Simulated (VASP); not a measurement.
## A VASP study of Au (Gold) (PBEsol): structure first, properties next

How well does PBEsol reproduce what experiment finds for Au (Gold)? The cell is relaxed first, and properties follow on it. The steps: relaxing cell and atoms (PBEsol), density, ELF and potential (PBEsol), band structure (PBEsol), total and projected DOS (PBEsol), volume scan with PBEsol, fit for PBEsol, elastic constants (PBEsol), core levels (PBEsol), band structure (PBEsol + SOC) and self-consistent run (PBEsol), changed input. Left out of this account: 1 further run (phonons: it ended without a result to show). The start is a cell from a database of measured crystal structures.

Main program and level: VASP 6.6.1; PBEsol; plane waves and PAW (Au), in the first sound run; inputs show where later runs differ.

**Measured values to reproduce.**

“Mechanisms for carbon adsorption on Au(110)-(2*1): A work function analysis” (2018, arxiv:1805.06931) quotes from earlier work for Au, fcc (bulk gold, literature value, 298 K): lattice constant a (cubic lattice constant) 4.078 Å [Literature room-temperature value quoted in the computational methods part; includes …].

For Au, fcc (earlier literature value), “Exploring toroidal anvil profiles for larger sample volumes above 4 Mbar” (2024, pmc:11102561) quotes earlier work: bulk modulus (ambient isothermal K0) 167 GPa [Literature ultrasonic value used as fixed fit input; rounded, table lists 166.7 GPa].

The database entry behind the starting cell differs from later determinations by our own check (about 0.15 % short), so it need not match the best structure at ambient conditions.

**1. The starting structure**

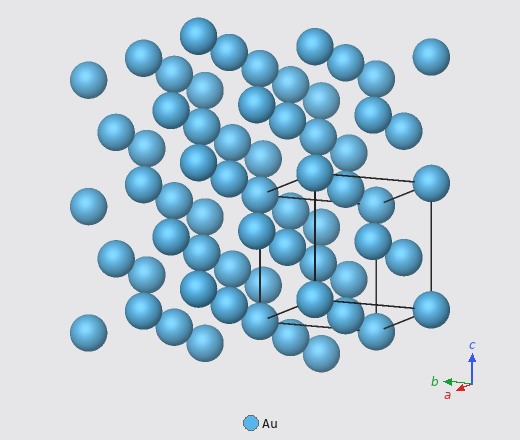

The starting structure, seen from a free direction (gold blue). 2×2×2 cells are drawn. This picture shows the conventional cell, with its axes. Some periodic images of atoms are drawn too.

**2. Relaxing cell and atoms (PBEsol)**

Properties are meant for the cell that this level of theory prefers, so cell and atoms are relaxed first (ISIF = 3) until forces and stress are small; EDIFFG sets the threshold. PBEsol restores the gradient expansion of exchange and is tuned for the cells of solids.

Contents of INCAR:

```
SYSTEM = Au
PREC = Accurate
ENCUT = 400
EDIFF = 1E-06
NELM = 100
ISMEAR = 1
SIGMA = 0.2
LREAL = .FALSE.
ALGO = Normal
GGA = PS
NBANDS = 11
LASPH = .TRUE.
LORBIT = 11
LWAVE = .FALSE.
LCHARG = .FALSE.
KPAR = 2
IBRION = 2
NSW = 60
ISIF = 3
EDIFFG = -0.01
```

Contents of POSCAR:

```
Au
1.0
    0.0000000000      2.0360000000      2.0360000000
    2.0360000000      0.0000000000      2.0360000000
    2.0360000000      2.0360000000      0.0000000000
Au
1
Direct
    0.0000000000      0.0000000000      0.0000000000
```

Contents of KPOINTS:

```
Automatic mesh
0
Gamma
9 9 9
0 0 0
```

The projector-augmented-wave data sets are Au (PBE family, release 64).

Run with:

```bash
$ mpirun -np 2 vasp_std
```

The program printed:

```text
[banner, memory and clock lines left out]
running    2 mpi-ranks, on    1 nodes
 distrk:  each k-point on    1 cores,    2 groups
 distr:  one band on    1 cores,    1 groups

 POSCAR found type information on POSCAR Au
 POSCAR found :  1 types and       1 ions
|                                                                             |
|               ----> ADVICE to this user running VASP <----                  |
|                                                                             |
|     You enforced a specific xc type in the INCAR file but a different       |
|     [... a line on the potential file left out ...]
|     I HOPE YOU KNOW WHAT YOU ARE DOING!                                     |
|                                                                             |

 LDA part: xc-table for (Slater+PW92), standard interpolation
 POSCAR, INCAR and KPOINTS ok, starting setup
 FFT: planning ... GRIDC
 FFT: planning ... GRID_SOFT
 FFT: planning ... GRID
 WAVECAR not read
 entering main loop
       N       E                     dE             d eps       ncg     rms          rms(c)
DAV:   1     0.346141631867E+02    0.34614E+02   -0.48677E+03   890   0.704E+02
DAV:   2    -0.388317474700E+01   -0.38497E+02   -0.36014E+02   857   0.162E+02
DAV:   3    -0.428220493650E+01   -0.39903E+00   -0.39890E+00   875   0.160E+01
DAV:   4    -0.428345949545E+01   -0.12546E-02   -0.12545E-02   860   0.107E+00
DAV:   5    -0.428346823227E+01   -0.87368E-05   -0.87372E-05   866   0.835E-02    0.981E+00
DAV:   6    -0.397295307310E+01    0.31052E+00   -0.89702E-01   803   0.799E+00    0.608E+00
DAV:   7    -0.395085788917E+01    0.22095E-01   -0.71024E-02   875   0.222E+00    0.291E+00
DAV:   8    -0.394784782681E+01    0.30101E-02   -0.12203E-03   821   0.338E-01    0.248E-01
DAV:   9    -0.394784150837E+01    0.63184E-05   -0.27125E-05   863   0.420E-02    0.149E-02
DAV:  10    -0.394784391851E+01   -0.24101E-05   -0.13917E-06   854   0.103E-02    0.953E-04
DAV:  11    -0.394784398418E+01   -0.65674E-07   -0.26441E-08   448   0.130E-03
   1 F= -.39478440E+01 E0= -.39483942E+01  d E =-.394784E+01
 curvature:   0.00 expect dE= 0.000E+00 dE for cont linesearch  0.000E+00
 trial: gam= 0.00000 g(F)=  0.125E-63 g(S)=  0.237E-02 ort = 0.000E+00 (trialstep = 0.100E+01)
 search vector abs. value=  0.237E-02
 bond charge predicted
       N       E                     dE             d eps       ncg     rms          rms(c)
DAV:   1    -0.398778121110E+01   -0.39937E-01   -0.77787E-01   806   0.860E+00    0.120E+00
DAV:   2    -0.394878010356E+01    0.39001E-01   -0.11695E-01   800   0.285E+00    0.536E-01
DAV:   3    -0.394692018569E+01    0.18599E-02   -0.77708E-03   857   0.715E-01    0.384E-01
DAV:   4    -0.394689127566E+01    0.28910E-04   -0.25542E-04   809   0.110E-01    0.155E-02
DAV:   5    -0.394689248789E+01   -0.12122E-05   -0.67551E-06   896   0.190E-02    0.181E-03
DAV:   6    -0.394689254610E+01   -0.58209E-07   -0.29291E-07   521   0.379E-03
   2 F= -.39468925E+01 E0= -.39470170E+01  d E =0.951438E-03
 trial-energy change:    0.000951  1 .order    0.000902   -0.002371    0.004175
 step:   0.3519(harm=  0.3622)  dis= 0.00000  next Energy=    -3.948259 (dE=-0.415E-03)
 bond charge predicted
       N       E                     dE             d eps       ncg     rms          rms(c)
DAV:   1    -0.396550806239E+01   -0.18616E-01   -0.32627E-01   803   0.555E+00    0.782E-01
DAV:   2    -0.394895577271E+01    0.16552E-01   -0.50103E-02   797   0.186E+00    0.316E-01
DAV:   3    -0.394825159996E+01    0.70417E-03   -0.30029E-03   857   0.443E-01    0.223E-01
DAV:   4    -0.394826021317E+01   -0.86132E-05   -0.13364E-04   809   0.701E-02    0.111E-02
DAV:   5    -0.394826008685E+01    0.12632E-06   -0.13064E-06   836   0.976E-03
   3 F= -.39482601E+01 E0= -.39486074E+01  d E =-.416103E-03
 curvature:  -0.18 expect dE=-0.237E-06 dE for cont linesearch -0.237E-06
 trial: gam= 0.00000 g(F)=  0.199E-62 g(S)=  0.131E-05 ort =-0.558E-04 (trialstep = 0.870E+00)
 search vector abs. value=  0.131E-05
 reached required accuracy - stopping structural energy minimisation
```

The job ended after 3.8 s (2 MPI ranks of Intel Xeon 6975P-C (Granite Rapids), shared host; peak memory 0.24 GiB; 6.8 s of CPU time).

The logs omit lines about the potential files and the build; timing stands in the text.

From OUTCAR (step 2):

```text
ion  position               nearest neighbor table
   1  0.000  0.000  0.000-

  LATTYP: Found a face centered cubic cell.
 ALAT       =     4.0720000000

 Subroutine GETGRP returns: Found 48 space group operations
 (whereof 48 operations were pure point group operations)

The static configuration has the point symmetry O_h .

 Found     35 irreducible k-points:

   k-points           NKPTS =     35   k-points in BZ     NKDIM =     35   number of bands    NBANDS=     11

   dimension x,y,z NGX =    20 NGY =   20 NGZ =   20
   dimension x,y,z NGXF=    40 NGYF=   40 NGZF=   40

   ENCUT  =  400.0 eV  29.40 Ry    5.42 a.u.   4.70  4.70  4.70*2*pi/ulx,y,z

   NELECT =      11.0000    total number of electrons

 k-points in reciprocal lattice and weights: Automatic mesh
   0.00000000  0.00000000  0.00000000       0.001
   0.11111111  0.00000000  0.00000000       0.011
   0.22222222  0.00000000  0.00000000       0.011
   0.33333333  0.00000000  0.00000000       0.011
   0.44444444  0.00000000  0.00000000       0.011
   0.11111111  0.11111111  0.00000000       0.008
   0.22222222  0.11111111  0.00000000       0.033
   0.33333333  0.11111111  0.00000000       0.033
   0.44444444  0.11111111  0.00000000       0.033
[...]
-0.33333333  0.44444444  0.11111111       0.033
  -0.33333333  0.44444444  0.22222222       0.033

 average (electrostatic) potential at core
       1 -64.0288

 E-fermi :   9.2301

 k-point     1 :       0.0000    0.0000    0.0000
  band No.  band energies     occupation
    ...
      2       4.6412      2.00000
      3       4.6412      2.00000
      4       4.6412      2.00000
      5       6.1785      2.00000
      6       6.1785      2.00000
      7      23.8270      0.00000
      8      27.8359      0.00000
      9      27.8359      0.00000
     10      27.8359      0.00000
     11      32.7119      0.00000

 k-point     2 :       0.1111    0.0000    0.0000
  band No.  band energies     occupation
    ...
      2       4.5123      2.00000
      3       4.7778      2.00000
      4       4.7778      2.00000
      5       6.1252      2.00000
      6       6.1252      2.00000
      7      24.2544      0.00000
      8      25.6381      0.00000
      9      28.3340      0.00000
     10      28.3340      0.00000
     11      33.1204      0.00000

 k-point     3 :       0.2222    0.0000    0.0000
  band No.  band energies     occupation
    ...
      2       4.4100      2.00000
      3       4.9362      2.00000
      4       4.9362      2.00000
      5       6.2344      2.00000
      6       6.2344      2.00000
      7      21.5509      0.00000
      8      25.0140      0.00000
      9      29.2837      0.00000
     10      29.2837      0.00000
     11      31.0092      0.00000

  Total       -0.0030106     -0.0030106     -0.0030106     -0.0000000      0.0000000      0.0000000
  in kB       -0.2839089     -0.2839089     -0.2839089     -0.0000000      0.0000000      0.0000000
  external PRESSURE =      -0.2839089 kB  Pullay stress =       0.0000000 kB

  energy-cutoff  :      400.00
  volume of cell :       16.99
      direct lattice vectors                 reciprocal lattice vectors
    -0.000000000  2.040423608  2.040423608    -0.245047155  0.245047155  0.245047155
     2.040423608 -0.000000000  2.040423608     0.245047155 -0.245047155  0.245047155
     2.040423608  2.040423608 -0.000000000     0.245047155  0.245047155 -0.245047155

 POSITION                                       TOTAL-FORCE (eV/Angst)
 -----------------------------------------------------------------------------------
      0.00000      0.00000     -0.00000         0.000000      0.000000      0.000000
 -----------------------------------------------------------------------------------
    total drift:                                0.000000     -0.000000      0.000000

  FREE ENERGIE OF THE ION-ELECTRON SYSTEM (eV)
  ---------------------------------------------------
  free  energy   TOTEN  =        -3.9482600868 eV

  energy  without entropy=       -3.9493019923  energy(sigma->0) =       -3.94860739

 reached required accuracy - stopping structural energy minimisation

 total charge
# of ion       s       p       d       tot
------------------------------------------
    1        0.537   0.359   8.753   9.649

[... 3 further parts left out ...]
```

This run has no spin polarisation. Its electron count is odd, so without a moment it is a metal by construction. The k-mesh is coarse for a metal. The PAW data sets were made with PBE, which is usual practice but a small mismatch for other functionals. The run keeps the 48 symmetry operations of its start, so it cannot find a distortion of lower symmetry.

The steps of the relaxation:

```
step  energy less that of the first step (eV)  largest force (eV/Å)  pressure (GPa)  volume (Å³)
   1                                   0.0000                0.0000            1.21        16.88
   2                                   0.0010                0.0000           -2.10        17.19
   3                                  -0.0004                0.0000           -0.03        16.99
```

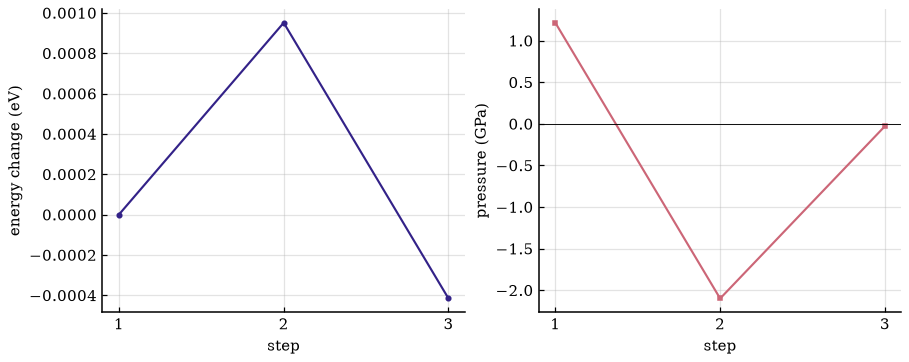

Energy and pressure along the relaxation.

```
conventional cell, symmetrised  before  after  change
                         a (Å)   4.072  4.081  +0.2 %
                         b (Å)   4.072  4.081  +0.2 %
                         c (Å)   4.072  4.081  +0.2 %
              volume (Å³/atom)   16.88  16.99  +0.7 %
```

Final coordinates:

```xyz
1
Lattice="0.0000 2.0404 2.0404 2.0404 0.0000 2.0404 2.0404 2.0404 0.0000" Properties=species:S:1:pos:R:3 pbc="T T T"
Au    0.0000    0.0000    0.0000
```

This step gave:

* electrons: 11
* bands: 11
* irreducible k-points: 35
* symmetry operations: 48
* free energy (TOTEN): -3.948 eV
* energy at zero smearing: -3.949 eV
* Fermi energy: 9.230 eV
* pressure: -0.02839 GPa
* metallic: yes
* SCF cycles over all ionic steps: 22

It ends with forces that vanish by symmetry and a pressure of -0.03 GPa. The volume lies +0.7 % from that of the database's start.

**3. Density, ELF and potential (PBEsol)**

The relaxed cell gets a fresh self-consistent run, on a basis set for its own volume, to fix the density and to check the remaining stress.

Changes to INCAR since step 2:

```diff
@@ -14,7 +14,5 @@
 LWAVE = .FALSE.
-LCHARG = .FALSE.
-KPAR = 2
-IBRION = 2
-NSW = 60
-ISIF = 3
-EDIFFG = -0.01
+LCHARG = .TRUE.
+ISIF = 2
+LELF = .TRUE.
+LVHAR = .TRUE.
```

Contents of POSCAR:

```
Au
1.0
    0.0000000000      2.0404236080      2.0404236080
    2.0404236080      0.0000000000      2.0404236080
    2.0404236080      2.0404236080      0.0000000000
Au
1
Direct
    0.0000000000      0.0000000000      0.0000000000
```

KPOINTS is that of step 2.

Run with:

```bash
$ mpirun -np 2 vasp_std
```

The program printed:

```text
[banner, memory and clock lines left out]
running    2 mpi-ranks, on    1 nodes
 distrk:  each k-point on    2 cores,    1 groups
 distr:  one band on    1 cores,    2 groups

 POSCAR found type information on POSCAR Au
 POSCAR found :  1 types and       1 ions
 [... a notice as in an earlier step ...]

 LDA part: xc-table for (Slater+PW92), standard interpolation
|                                                                             |
|           W    W    AA    RRRRR   N    N  II  N    N   GGGG   !!!           |
|           W    W   A  A   R    R  NN   N  II  NN   N  G    G  !!!           |
|           W    W  A    A  R    R  N N  N  II  N N  N  G       !!!           |
|           W WW W  AAAAAA  RRRRR   N  N N  II  N  N N  G  GGG   !            |
|           WW  WW  A    A  R   R   N   NN  II  N   NN  G    G                |
|           W    W  A    A  R    R  N    N  II  N    N   GGGG   !!!           |
|                                                                             |
|     The number of bands has been changed from the values supplied in        |
|     The orbitals not found in the WAVECAR file will be initialized with     |
|     random numbers, which is usually adequate. For correlated               |
|     calculations, however, you should redo the groundstate calculation.     |
|     I found NBANDS = 11. Now, NBANDS = 12.                                  |
|                                                                             |

 POSCAR, INCAR and KPOINTS ok, starting setup
 FFT: planning ... GRIDC
 FFT: planning ... GRID_SOFT
 FFT: planning ... GRID
 WAVECAR not read
 entering main loop
       N       E                     dE             d eps       ncg     rms          rms(c)
DAV:   1     0.356344749754E+02    0.35634E+02   -0.47558E+03   968   0.655E+02
DAV:   2    -0.383391779127E+01   -0.39468E+02   -0.37276E+02  1012   0.156E+02
DAV:   3    -0.428236770873E+01   -0.44845E+00   -0.44822E+00   992   0.154E+01
DAV:   4    -0.428377970783E+01   -0.14120E-02   -0.14119E-02  1028   0.104E+00
DAV:   5    -0.428378960441E+01   -0.98966E-05   -0.98963E-05  1000   0.809E-02    0.962E+00
DAV:   6    -0.397285376269E+01    0.31094E+00   -0.85004E-01   924   0.734E+00    0.597E+00
DAV:   7    -0.395131974420E+01    0.21534E-01   -0.66137E-02   988   0.204E+00    0.289E+00
DAV:   8    -0.394835391571E+01    0.29658E-02   -0.10784E-03   968   0.290E-01    0.253E-01
DAV:   9    -0.394834439606E+01    0.95196E-05   -0.47415E-05   960   0.524E-02    0.277E-02
DAV:  10    -0.394834606111E+01   -0.16650E-05   -0.16236E-06  1028   0.108E-02    0.959E-04
DAV:  11    -0.394834611704E+01   -0.55932E-07   -0.53938E-08   516   0.176E-03
   1 F= -.39483461E+01 E0= -.39486916E+01  d E =0.103634E-02
```

Run time: 2.2 s. Hardware: 2 MPI ranks; peak memory 0.21 GiB; 3.5 s of CPU time.

From OUTCAR (step 3):

```text
  LATTYP: Found a face centered cubic cell.
 ALAT       =     4.0808472160

The static configuration has the point symmetry O_h .

 Found     35 irreducible k-points:

   k-points           NKPTS =     35   k-points in BZ     NKDIM =     35   number of bands    NBANDS=     12

   ENCUT  =  400.0 eV  29.40 Ry    5.42 a.u.   4.71  4.71  4.71*2*pi/ulx,y,z

   NELECT =      11.0000    total number of electrons

 E-fermi :   9.2307

 k-point     1 :       0.0000    0.0000    0.0000
  band No.  band energies     occupation
    ...
      2       4.6411      2.00000
      3       4.6411      2.00000
      4       4.6411      2.00000
      5       6.1785      2.00000
      6       6.1785      2.00000
      7      23.8270      0.00000
      8      27.8360      0.00000
      9      27.8360      0.00000
     10      27.8360      0.00000
     11      32.7118      0.00000
    ...

 k-point     2 :       0.1111    0.0000    0.0000
  band No.  band energies     occupation
    ...
      2       4.5122      2.00000
      3       4.7777      2.00000
      4       4.7777      2.00000
      5       6.1251      2.00000
      6       6.1251      2.00000
      7      24.2543      0.00000
      8      25.6382      0.00000
      9      28.3340      0.00000
     10      28.3340      0.00000
     11      33.1205      0.00000
    ...

  Total        0.0011759      0.0011759      0.0011759      0.0000000     -0.0000000      0.0000000
  in kB        0.1108892      0.1108892      0.1108892      0.0000000     -0.0000000      0.0000000
  external PRESSURE =       0.1108892 kB  Pullay stress =       0.0000000 kB

  energy-cutoff  :      400.00
  volume of cell :       16.99
      direct lattice vectors                 reciprocal lattice vectors
     0.000000000  2.040423608  2.040423608    -0.245047155  0.245047155  0.245047155
     2.040423608  0.000000000  2.040423608     0.245047155 -0.245047155  0.245047155
     2.040423608  2.040423608  0.000000000     0.245047155  0.245047155 -0.245047155

 POSITION                                       TOTAL-FORCE (eV/Angst)
 -----------------------------------------------------------------------------------
      0.00000      0.00000      0.00000         0.000000      0.000000     -0.000000
 -----------------------------------------------------------------------------------
    total drift:                                0.000000     -0.000000      0.000000

  FREE ENERGIE OF THE ION-ELECTRON SYSTEM (eV)
  ---------------------------------------------------
  free  energy   TOTEN  =        -3.9483461170 eV

  energy  without entropy=       -3.9493824601  energy(sigma->0) =       -3.94869156

[... 6 parts as in an earlier step ...]

[... 4 further parts left out ...]
```

This step gave:

```yaml
scf_cycles: 11
bands: 12
fermi_energy: 9.231 eV
pressure: 0.01109 GPa
```

Valence electrons inside each PAW sphere by angular momentum. Sphere charges, by row:

```
atom  s (e)  p (e)  d (e)  tot (e)
 Au1  0.537  0.359  8.753    9.649
```

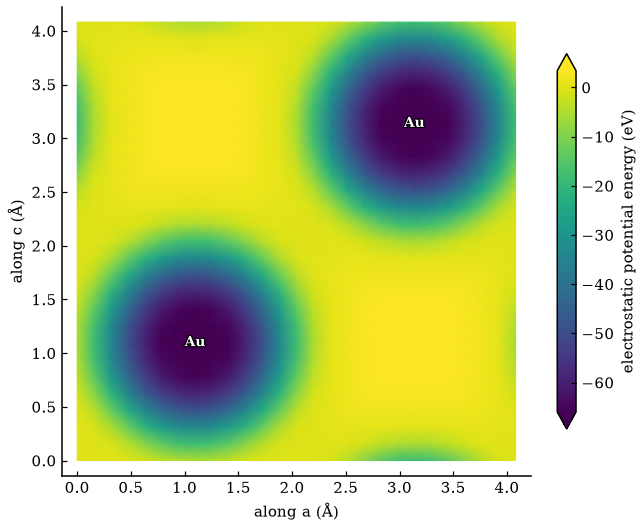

Electrostatic potential energy in the ac plane of the conventional cell at fractional y = 0.000, with atoms of Au within 0.2 Å of it. With pseudopotentials it is smooth inside the atoms' cores, unlike the true potential. The map starts off the cell's origin, so that atoms lie inside it.

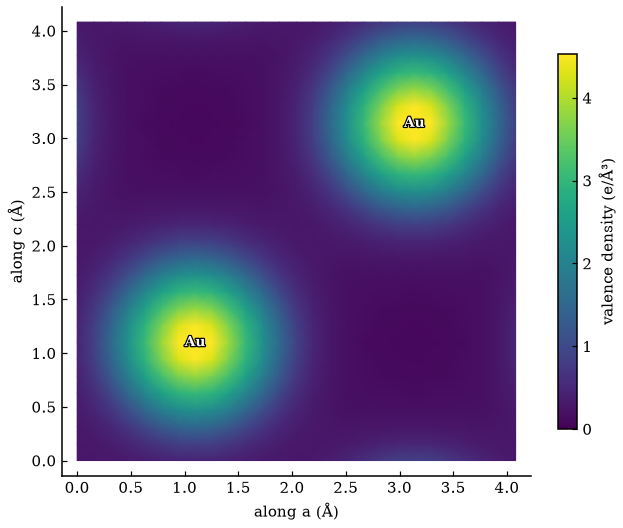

Valence density in the ac plane of the conventional cell at fractional y = 0.000, with atoms of Au within 0.2 Å of it. It is the smooth field of the valence electrons, not physical close to the nuclei. The map starts off the cell's origin, so that atoms lie inside it.

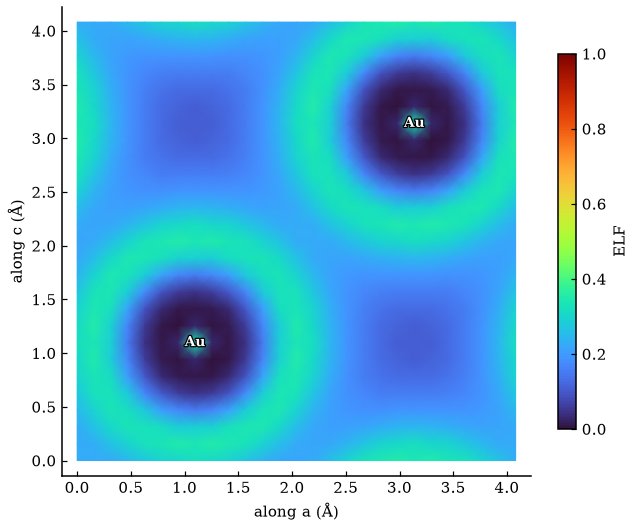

ELF in the ac plane of the conventional cell at fractional y = 0.000, with atoms of Au within 0.2 Å of it. It is the smooth field of the valence electrons, not physical close to the nuclei. The map starts off the cell's origin, so that atoms lie inside it.

In this run the pressure is 0.01 GPa, small enough to go on.

[end of part 1 of 5]

[Lines on the potential files, build, host, timing and source positions are cut from VASP's logs without a mark.]

[Logs are printed without paths, hosts, clocks, repeated set-up lines and the standing remarks that a program may print on its own settings, such as how far it seeks lower states.]

[Hosts, paths, dates, database ids (printed as entryN), source tags and the programs' standing remarks are cut or masked in the printed files.]

[A measured line is paired with the nearest computed mode of its activity, which favours agreement.]

[In band tables of VASP the shares of atoms and orbitals are scaled to a sum of 1 inside the atoms' spheres.]
